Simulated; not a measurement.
# Charge states of V_Al–V_O in Al₂O₃

A pair of an Al vacancy and an O vacancy (V_Al–V_O) in Al₂O₃ (R3̄c), in a supercell of 80 atoms, by PBEsol. Zero on the horizontal axis is the valence edge.

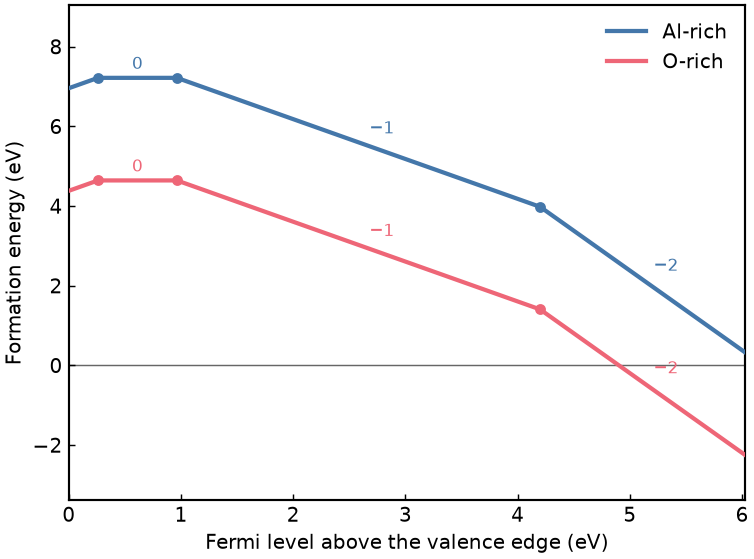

As the Fermi level rises through the gap, the lowest state goes +1 → 0 → −1 → −2. The transition levels are ε(+1/0) = 0.26 eV, ε(0/−1) = 0.96 eV and ε(−1/−2) = 4.20 eV above the valence edge. Going from Al-rich to O-rich conditions lowers all formation energies by 2.57 eV and leaves the transition levels where they are. Under O-rich conditions the energy falls below zero for some positions of the Fermi level, where the crystal would take up the defect by itself. Compounds other than the host aren't considered in these limits. Charge states from +1 to −2 were run. The corrections for finite cell size reach 1.68 eV. The gap of 6.03 eV is that of PBEsol, which is as a rule too small; with a hybrid functional levels can move by an eV or more too.

Values given without a source come from calculations.

Wall times in the study that this comes from, which may hold more runs than are used here, all on 4 threads of Arm Neoverse V2, shared host:

| run | level | formula | atoms | charge | k-mesh | cutoff | runs | wall time |
| --- | --- | --- | --- | --- | --- | --- | --- | --- |
| cell relaxation | PBEsol | Al2O3 | 10 | 0 | 7×7×7 | 420 eV | 1 | 9.8 s |
| DFPT phonons | PBEsol | Al2O3 | 10 | 0 | 6×6×6 | 420 eV | 1 | 78 s |
| relaxation of atoms | PBEsol, spin-polarised | Al31O47 | 78 | -2 to +1 | 1×1×1 | 420 eV | 4 | 85 s to 3 min each |
| relaxation of atoms | PBEsol | Al31O47 | 78 | -1 to +1 | 1×1×1 | 420 eV | 2 | 50 to 76 s each |
| relaxation of atoms | PBEsol | Al2O3 | 10 | 0 | 2×2×2 | 420 eV | 1 | 0.57 s |
| SCF and fields at the nuclei, from a saved state | PBEsol, spin-polarised | Al31O47 | 78 | -2 to +1 | 1×1×1 | 420 eV | 4 | 23 to 25 s each |
| SCF, from a saved state | PBEsol | Al31O47 | 78 | -1 to +1 | 1×1×1 | 420 eV | 2 | 9 to 9.3 s each |
| SCF and bands | PBEsol | Al2O3 | 10 | 0 | 2×2×2 | 420 eV | 1 | 2.4 s |
| place-levels (post-processing) | PBEsol | Al31O47 | 78 | 0 | – | – | 1 | 0.41 s |

Each time is that of one step. Some steps read the files of earlier runs, which need not all be listed here.
